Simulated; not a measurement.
# Al: a two-dimensional strain map, part 4 of 4

Aim: for Al, strain the cell in the xy plane and along z independently.

DFT PBE+D3(BJ), scalar-relativistic, plane waves, PAW.

### 36 A run with other settings

This is Al in the hcp structure; at room conditions it is fcc.

input.yaml

```yaml
crystal:
  lattice:
    - [2.9530781191, 0.0, 0.0]
    - [-1.4765390595, 2.5574406705, 0.0]
    - [0.0, 0.0, 4.98852125]
  atoms:
    - { symbol: Al, position: [0.6666666667, 0.3333333333, 0.75] }
    - { symbol: Al, position: [0.3333333333, 0.6666666667, 0.25] }
basis:
  ecutwfc: "50 eV"
kpoints:
  mp_grid: { grid: [18, 18, 10] }
hamiltonian:
  xc: pbe
  dispersion: d3bj
scf:
  occupations: { method: gaussian, width: 0.15 }
  max_iter: 50
output:
  forces: true
  eigenvalues: true
  stress: true
```

Run with:

```
$ dft run input.yaml --threads 1 --pin off --max-ram 2560MiB --backend cpu --events-out ev --progress --plain --runs-dir out
```

The log of the run, cut to the lines that bear on the results:

```text
Warning: basis.ecutwfc = 50 eV is below the records' recommended 420 eV, and the density's cutoff is lower with it unless basis.ecutrho_ratio is high enough to keep the records' density cutoff: compare with a run at a higher cutoff
Warning: RAYON_NUM_THREADS=1 ignored (pool sized by the plan → 1); use --threads N
[...]
Pseudopotentials: kind: paw
Pseudopotential: Al, paw, valence charge 3, recommended cutoff 420 eV (normal), Al.paw
Functional definition: PBE
[...]
Crystal: 2 atoms, lattice volume = 37.675 Å³
[...]
Free energy (F): -1071.935313 eV
[...]
E sigma→0 (E₀):  -1071.929515 eV
Entropy (-TS):   -0.011596 eV (-5.798 meV/atom)
Fermi energy:    7.466929 eV
[...]
--- Forces (eV/Å), atoms counted from 1 ---
  atom   1  Al    -0.00000000     0.00000000     0.00000000
  atom   2  Al     0.00000000    -0.00000000     0.00000000
[...]
--- Stress (GPa, compression-positive) ---
       -4.913723      -0.000000       0.000000
       -0.000000      -4.913723       0.000000
        0.000000       0.000000      -5.204005
  P = ⅓ Tr σ = -5.0105 GPa (-50.105 kbar)
--- Band table (eV; the first three rows and the last of 222) ---
  k-point 0: bands = ["-3.3929", "2.4678", "3.1854", "18.0321", "18.0321", "18.3681", "18.3681"]
[...]
```

Run time: 0.91 s. Hardware: 1 thread of Intel Xeon Platinum 8259CL at 2.50GHz (Skylake/Cascade Lake), shared host; peak memory 0.29 GiB.

### 37 A look at that input

The program finished normally, with warnings (cutoff below recommended). Its log warns: «basis.ecutwfc = 50 eV is below the records' recommended 420 eV ...»

Look at the input: basis.ecutwfc is 50 eV. The basis cutoff is far too low: the plane waves can't represent the orbitals near the cores. The potentials' recommended cutoff is 420 eV.

The way back: set basis.ecutwfc to 420.

```
    run     ending  energy change  pressure (GPa)  gap (eV)  force (eV/Å)  cycles    time
step 35  converged              0            -9.4      0.00          0.00       6   5.1 s
altered  converged  +1.74 eV/atom            -5.0      0.00          0.00       6  0.91 s
```

Changing the cutoff moves the energy by +1.74 eV/atom, and the pressure goes from -9.4 to -5.0 GPa. The lower cutoff gives the higher energy: the smaller basis describes the state less well. The log warns that the cutoff is under what these potentials recommend, so the shift is basis error.

### 38 p = -0.025, q = -0.025

input.yaml

```yaml
crystal:
  lattice:
    - [2.7421439677, 0.0, 0.0]
    - [-1.3710719838, 2.3747663369, 0.0]
    - [0.0, 0.0, 4.74517875]
  atoms:
    - { symbol: Al, position: [0.6666666667, 0.3333333333, 0.75] }
    - { symbol: Al, position: [0.3333333333, 0.6666666667, 0.25] }
basis:
  ecutwfc: 420
kpoints:
  mp_grid: { grid: [18, 18, 10] }
hamiltonian:
  xc: pbe
  dispersion: d3bj
scf:
  occupations: { method: gaussian, width: 0.15 }
output:
  forces: true
  stress: true
  eigenvalues: true
```

Run with:

```
$ dft run input.yaml --threads 1 --pin off --max-ram 2560MiB --backend cpu --events-out ev --progress --plain --runs-dir out
```

The log of the run, cut to the lines that bear on the results:

```text
[...]
SCF converged after 6 iterations
Free energy (F): -1075.607694 eV
[...]
E sigma→0 (E₀):  -1075.603519 eV
Entropy (-TS):   -0.008349 eV (-4.175 meV/atom)
Fermi energy:    8.635865 eV
[...]
--- Forces (eV/Å), atoms counted from 1 ---
  atom   1  Al    -0.00000000    -0.00000000     0.00000000
  atom   2  Al     0.00000000     0.00000000     0.00000000
[...]
--- Stress (GPa, compression-positive) ---
        4.201851      -0.000000       0.000000
        0.000000       4.201851       0.000000
        0.000000       0.000000       0.503578
  P = ⅓ Tr σ = 2.9691 GPa (29.691 kbar)
--- Band table (eV; the first three rows and the last of 222) ---
  k-point 0: bands = ["-2.9479", "3.4506", "3.4896", "20.0661", "20.6892", "20.6892", "20.7337"]
[...]
```

It took 3.9 s on 1 thread of Intel Xeon Platinum 8259CL at 2.50GHz (Skylake/Cascade Lake), shared host; peak memory 0.38 GiB.

### 39 Changed: preconditioner kerker_dos, eigensolver.kind davidson

Edit input.yaml of step 38 so:

```diff
@@ -17,5 +17,7 @@
   occupations: { method: gaussian, width: 0.15 }
+  mixing: { preconditioner: kerker_dos }
+  eigensolver: { kind: davidson }
 output:
   forces: true
+  eigenvalues: true
   stress: true
-  eigenvalues: true
```

Run with:

```
$ dft run input.yaml --threads 1 --pin off --max-ram 2560MiB --backend cpu --events-out ev --progress --plain --runs-dir out
```

The log of the run, cut to the lines that bear on the results:

```text
Warning: RAYON_NUM_THREADS=1 ignored (pool sized by the plan → 1); use --threads N
[...]
Pseudopotentials: kind: paw
Pseudopotential: Al, paw, valence charge 3, recommended cutoff 420 eV (normal), Al.paw
Functional definition: PBE
[...]
Crystal: 2 atoms, lattice volume = 30.900 Å³
Basis set: ecut = 420 eV, 597 PW (Γ), exchange–correlation on 40×40×64 points (8 copies of the dense FFT grid, shifted against one another)
[...]
--- Forces (eV/Å), atoms counted from 1 ---
  atom   1  Al    -0.00000000    -0.00000000     0.00000000
  atom   2  Al     0.00000000     0.00000000     0.00000000
[...]
--- Stress (GPa, compression-positive) ---
        4.201874       0.000000       0.000000
       -0.000000       4.201874       0.000000
        0.000000       0.000000       0.503575
  P = ⅓ Tr σ = 2.9691 GPa (29.691 kbar)
--- Band table (eV; the first three rows and the last of 222) ---
  k-point 0: bands = ["-2.9479", "3.4506", "3.4896", "20.0661", "20.6892", "20.6892", "20.7337"]
[...]
```

Wall time 3.9 s (1 thread of Intel Xeon Platinum 8259CL at 2.50GHz (Skylake/Cascade Lake), shared host); peak memory 0.34 GiB.

```
    run     ending  energy change  pressure (GPa)  gap (eV)  force (eV/Å)  cycles   time
step 38  converged              0             3.0      0.00          0.00       6  3.9 s
variant  converged   0.0 meV/atom             3.0      0.00          0.00       6  3.9 s
```

Energy and cycle count are those of the reference, so the change (mixing and solver) left the result and the number of cycles as they were.

### 40 p = -0.025, q = 0.025

Edit input.yaml of step 38 so:

```diff
@@ -4,3 +4,3 @@
     - [-1.3710719838, 2.3747663369, 0.0]
-    - [0.0, 0.0, 4.74517875]
+    - [0.0, 0.0, 4.98852125]
   atoms:
@@ -21 +21,5 @@
   eigenvalues: true
+  write_density: true
+  write_potential: true
+  elf: true
+  volumetric_format: npy
```

Run with:

```
$ dft run input.yaml --threads 1 --pin off --max-ram 2560MiB --backend cpu --events-out ev --progress --plain --runs-dir out
```

The log of the run, cut to the lines that bear on the results:

```text
[...]
SCF converged after 6 iterations
Free energy (F): -1075.581286 eV
[...]
E sigma→0 (E₀):  -1075.577007 eV
Entropy (-TS):   -0.008558 eV (-4.279 meV/atom)
Fermi energy:    8.068240 eV
[...]
--- Forces (eV/Å), atoms counted from 1 ---
  atom   1  Al     0.00000000     0.00000000     0.00000000
  atom   2  Al    -0.00000000     0.00000000     0.00000000
[...]
--- Stress (GPa, compression-positive) ---
        2.025641       0.000000       0.000000
        0.000000       2.025641       0.000000
        0.000000       0.000000      -5.445309
  P = ⅓ Tr σ = -0.4647 GPa (-4.647 kbar)
--- Band table (eV; the first three rows and the last of 222) ---
  k-point 0: bands = ["-3.1402", "2.4082", "2.9590", "18.3219", "19.2040", "20.4842", "20.4842"]
[...]
```

Run time: 4.9 s. Hardware: 1 thread of Intel Xeon Platinum 8259CL at 2.50GHz (Skylake/Cascade Lake), shared host; peak memory 0.39 GiB.

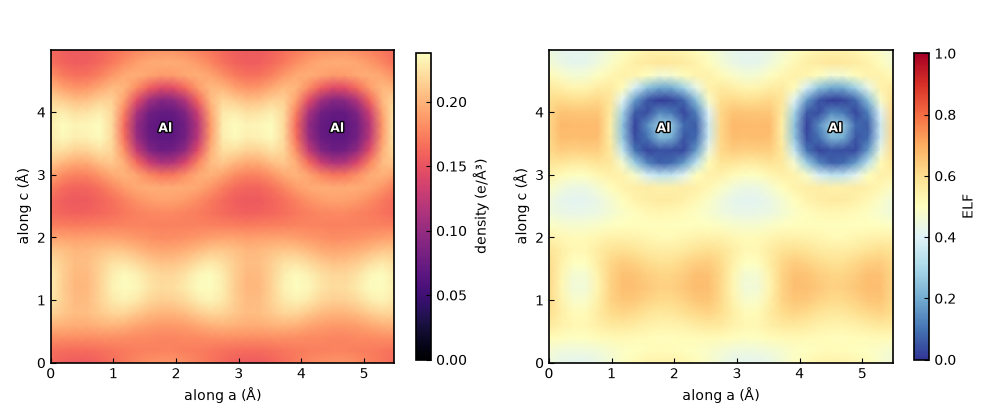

Density (left) and ELF (right) in a lattice plane of the grid's cell (edges 2.74 and 4.99 Å, at 0.333 of the third edge), which holds Al. Only atoms in the plane are labelled. Both are smooth fields of the valence electrons: close to the nuclei they are not physical.

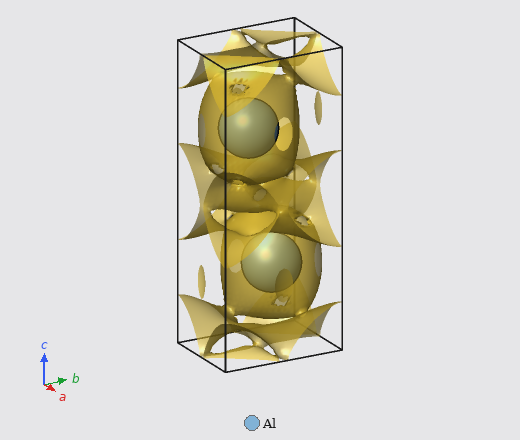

Surface of ELF = 0.52, drawn in one cell.

Outside the cores ELF peaks at 0.68 on the Al–Al line, 1.1 Å from Al; 0.58 in the shell around Al, 1.1 Å from Al.

### 41 Point p = 0.025, q = -0.025

Edit input.yaml of step 40 so:

```diff
@@ -2,5 +2,5 @@
   lattice:
-    - [2.7421439677, 0.0, 0.0]
-    - [-1.3710719838, 2.3747663369, 0.0]
-    - [0.0, 0.0, 4.98852125]
+    - [2.8827667353, 0.0, 0.0]
+    - [-1.4413833676, 2.496549226, 0.0]
+    - [0.0, 0.0, 4.74517875]
   atoms:
@@ -21,5 +21 @@
   eigenvalues: true
-  write_density: true
-  write_potential: true
-  elf: true
-  volumetric_format: npy
```

Run with:

```
$ dft run input.yaml --threads 1 --pin off --max-ram 2560MiB --backend cpu --events-out ev --progress --plain --runs-dir out
```

The log of the run, cut to the lines that bear on the results:

```text
[...]
SCF converged after 6 iterations
Free energy (F): -1075.585939 eV
[...]
E sigma→0 (E₀):  -1075.580048 eV
Entropy (-TS):   -0.011782 eV (-5.891 meV/atom)
Fermi energy:    7.584753 eV
[...]
--- Forces (eV/Å), atoms counted from 1 ---
  atom   1  Al    -0.00000000     0.00000000     0.00000000
  atom   2  Al     0.00000000    -0.00000000    -0.00000000
[...]
--- Stress (GPa, compression-positive) ---
       -4.907455       0.000000       0.000000
        0.000000      -4.907455       0.000000
        0.000000       0.000000      -5.054868
  P = ⅓ Tr σ = -4.9566 GPa (-49.566 kbar)
--- Band table (eV; the first three rows and the last of 222) ---
  k-point 0: bands = ["-3.3041", "3.1023", "3.1570", "17.9875", "17.9875", "18.4271", "18.4271"]
[...]
```

Wall time 3.5 s (1 thread of Intel Xeon Platinum 8259CL at 2.50GHz (Skylake/Cascade Lake), shared host); peak memory 0.38 GiB.

### 42 The same system, input altered

Edit input.yaml of step 41 so:

```diff
@@ -11,3 +11,3 @@
 kpoints:
-  mp_grid: { grid: [18, 18, 10] }
+  mp_grid: { grid: [18, 17, 11] }
 hamiltonian:
@@ -17,5 +17,6 @@
   occupations: { method: gaussian, width: 0.15 }
+  max_iter: 50
 output:
   forces: true
+  eigenvalues: true
   stress: true
-  eigenvalues: true
```

Run with:

```
$ dft run input.yaml --threads 1 --pin off --max-ram 2560MiB --backend cpu --events-out ev --progress --plain --runs-dir out
```

The log of the run, cut to the lines that bear on the results:

```text
Warning: crystal.symmetry: narrowed to the stabiliser of the k-point mesh — unitary ops 24 → 4; excluded 20 operations that carry a point of the 18×17×11 mesh (shift [0, 0, 0]) off the mesh (the run samples exactly the mesh kpoints.mp_grid names, as under crystal.symmetry.detect: false, [...]
Warning: RAYON_NUM_THREADS=1 ignored (pool sized by the plan → 1); use --threads N
[...]
Pseudopotentials: kind: paw
Pseudopotential: Al, paw, valence charge 3, recommended cutoff 420 eV (normal), Al.paw
Functional definition: PBE
[...]
Crystal: 2 atoms, lattice volume = 34.151 Å³
[...]
SCF converged after 6 iterations
Free energy (F): -1075.588618 eV
[...]
E sigma→0 (E₀):  -1075.583461 eV
Entropy (-TS):   -0.010314 eV (-5.157 meV/atom)
Fermi energy:    7.573001 eV
[...]
--- Forces (eV/Å), atoms counted from 1 ---
  atom   1  Al     0.00013242     0.00053212     0.00000000
  atom   2  Al    -0.00013242    -0.00053212    -0.00000000
[...]
--- Stress (GPa, compression-positive) ---
       -5.359687      -0.042315       0.000000
       -0.042315      -5.137094      -0.000000
        0.000000      -0.000000      -4.387932
  P = ⅓ Tr σ = -4.9616 GPa (-49.616 kbar)
--- Band table (eV; the first three rows and the last of 924) ---
  k-point 0: bands = ["-3.3040", "3.1018", "3.1576", "17.9875", "17.9878", "18.4272", "18.4275"]
[...]
```

It took 13 s on 1 thread of Intel Xeon Platinum 8259CL at 2.50GHz (Skylake/Cascade Lake), shared host; peak memory 0.57 GiB.

### 43 Can this result be trusted?

This run ends as converged, with warnings (symmetry narrowed by mesh). Its log warns: «crystal.symmetry: narrowed to the stabiliser of the k-point mesh — unitary ops 24 → 4; excluded 20 operations that carry a point of the 18×17×11 mesh (shift [0, 0 ...»

Look at the input: kpoints.mp_grid.grid is [18, 17, 11]. Unequal divisions along equivalent axes break the crystal's symmetry in the sampling.

The way back: set kpoints.mp_grid.grid to [18, 18, 10].

```
    run     ending  energy change  pressure (GPa)  gap (eV)  force (eV/Å)  cycles   time
step 41  converged              0            -5.0      0.00          0.00       6  3.5 s
altered  converged  -1.3 meV/atom            -5.0      0.00          0.00       6   13 s
```

Changing the k-point mesh moves the energy by -1.3 meV/atom. The energy is not variational in the mesh, so the sign tells nothing. Cost: 13 s against 3.5 s.

### 44 p = 0.025, q = 0.025

Edit input.yaml of step 41 so:

```diff
@@ -4,3 +4,3 @@
     - [-1.4413833676, 2.496549226, 0.0]
-    - [0.0, 0.0, 4.74517875]
+    - [0.0, 0.0, 4.98852125]
   atoms:
```

Run with:

```
$ dft run input.yaml --threads 1 --pin off --max-ram 2560MiB --backend cpu --events-out ev --progress --plain --runs-dir out
```

The log of the run, cut to the lines that bear on the results:

```text
[...]
SCF converged after 6 iterations
Free energy (F): -1075.515434 eV
[...]
E sigma→0 (E₀):  -1075.510533 eV
Entropy (-TS):   -0.009802 eV (-4.901 meV/atom)
Fermi energy:    7.065879 eV
[...]
--- Forces (eV/Å), atoms counted from 1 ---
  atom   1  Al    -0.00000000    -0.00000000     0.00000000
  atom   2  Al     0.00000000     0.00000000     0.00000000
[...]
--- Stress (GPa, compression-positive) ---
       -7.093574       0.000000       0.000000
        0.000000      -7.093574       0.000000
        0.000000       0.000000      -8.005900
  P = ⅓ Tr σ = -7.3977 GPa (-73.977 kbar)
--- Band table (eV; the first three rows and the last of 222) ---
  k-point 0: bands = ["-3.4702", "2.1464", "2.5827", "17.8475", "17.8625", "17.8625", "18.2535"]
[...]
```

Wall time 3.5 s (1 thread of Intel Xeon Platinum 8259CL at 2.50GHz (Skylake/Cascade Lake), shared host); peak memory 0.39 GiB.

### 45 Changed: dr2_threshold 1.0e-11, preconditioner local_kerker

Edit input.yaml of step 44 so:

```diff
@@ -17,5 +17,7 @@
   occupations: { method: gaussian, width: 0.15 }
+  convergence: { dr2_threshold: 1.0e-11 }
+  mixing: { preconditioner: local_kerker }
 output:
   forces: true
+  eigenvalues: true
   stress: true
-  eigenvalues: true
```

Run with:

```
$ dft run input.yaml --threads 1 --pin off --max-ram 2560MiB --backend cpu --events-out ev --progress --plain --runs-dir out
```

The log of the run, cut to the lines that bear on the results:

```text
Warning: RAYON_NUM_THREADS=1 ignored (pool sized by the plan → 1); use --threads N
[...]
Pseudopotentials: kind: paw
Pseudopotential: Al, paw, valence charge 3, recommended cutoff 420 eV (normal), Al.paw
Functional definition: PBE
[...]
Crystal: 2 atoms, lattice volume = 35.902 Å³
Basis set: ecut = 420 eV, 713 PW (Γ), exchange–correlation on 40×40×72 points (8 copies of the dense FFT grid, shifted against one another)
[...]
--- Forces (eV/Å), atoms counted from 1 ---
  atom   1  Al    -0.00000000    -0.00000000     0.00000000
  atom   2  Al     0.00000000     0.00000000     0.00000000
[...]
--- Stress (GPa, compression-positive) ---
       -7.093568       0.000000       0.000000
        0.000000      -7.093568       0.000000
        0.000000       0.000000      -8.005915
  P = ⅓ Tr σ = -7.3977 GPa (-73.977 kbar)
--- Band table (eV; the first three rows and the last of 222) ---
  k-point 0: bands = ["-3.4702", "2.1464", "2.5827", "17.8475", "17.8625", "17.8625", "18.2535"]
[...]
```

Wall time 3.5 s (1 thread of Intel Xeon Platinum 8259CL at 2.50GHz (Skylake/Cascade Lake), shared host); peak memory 0.39 GiB.

```
    run     ending  energy change  pressure (GPa)  gap (eV)  force (eV/Å)  cycles   time
step 44  converged              0            -7.4      0.00          0.00       6  3.5 s
variant  converged   0.0 meV/atom            -7.4      0.00          0.00       7  3.5 s
```

Same state: the changed convergence setting and mixing leaves the energy within 0.5 meV/atom. Cost: 7 SCF cycles against 6.

### 46 Results of the scan

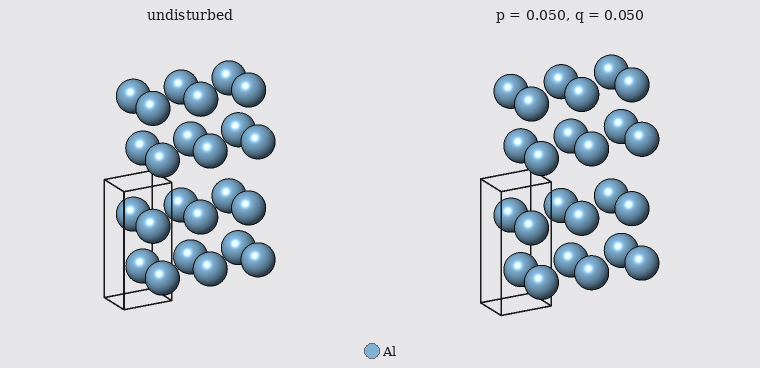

The undisturbed cell and the costliest point of the scan, at one scale, with neighbouring cells.

Energy above the undisturbed cell in meV/atom; points alike by symmetry are filled in, and a dash was not computed:

```
 p \ q  -0.050  -0.025  0.000  0.025  0.050
-0.050    48.6    35.9   33.7   38.8   50.0
-0.025     3.5    -2.5    0.2   10.7   26.4
 0.000   -10.6    -8.5    0.0   14.8   35.2
 0.025    -2.2     8.4   24.1   43.6   67.6
 0.050    25.6    41.9   64.5   90.3  118.2
```

Pressure in GPa:

| p \ q | -0.050 | -0.025 | 0.000 | 0.025 | 0.050 |
| --- | --- | --- | --- | --- | --- |
| -0.050 | 11.7 | 9.1 | 6.9 | 5.1 | 3.6 |
| -0.025 | 5.3 | 3.0 | 1.1 | -0.5 | -1.7 |
| 0.000 | 0.4 | -1.6 | -3.2 | -4.5 | -5.5 |
| 0.025 | -3.3 | -5.0 | -6.3 | -7.4 | -8.2 |
| 0.050 | -6.1 | -7.5 | -8.6 | -9.4 | -10.1 |

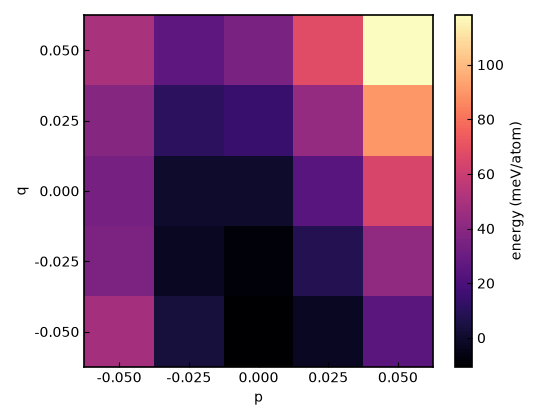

The energy map; blank cells were not computed.

### 47 What came out

The summary covers parts 1 to 4.

| quantity | value |
| --- | --- |
| highest point | 118.2 meV/atom at (p, q) = (0.050, 0.050) |
| lowest point away from the origin | -10.6 meV/atom at (0.000, -0.050) |
| step 5, run with ecutwfc 40.4 Ry (against step 4) | -0.5 meV/atom |
| step 9, run with accuracy low, ecutwfc left out (against step 8) | 0.0 meV/atom |
| step 13, run with xc_grid 4, eigensolver.kind davidson (against step 12) | 0.0 meV/atom |
| step 17, run with mp_grid.grid [22, 22, 12], pseudopotentials.kind nc (against step 16) | converged |
| step 20, run with ecutwfc 400 eV, occupations.method tetrahedron_uncorrected, width left out (against step 19) | +52.5 meV/atom |
| step 22, run with scf.algorithm density_mixing (against step 21) | 0.0 meV/atom |

Of the points run, the lowest is (0.000, -0.050), 10.6 meV/atom below the undisturbed cell, which was taken as given and not relaxed at this level. At |p| = |q| = 0.050, points where p and q have the same sign cost 83.4 meV/atom on average, those of opposite sign 37.8: stretching in the plane is cheaper with a contraction along z.
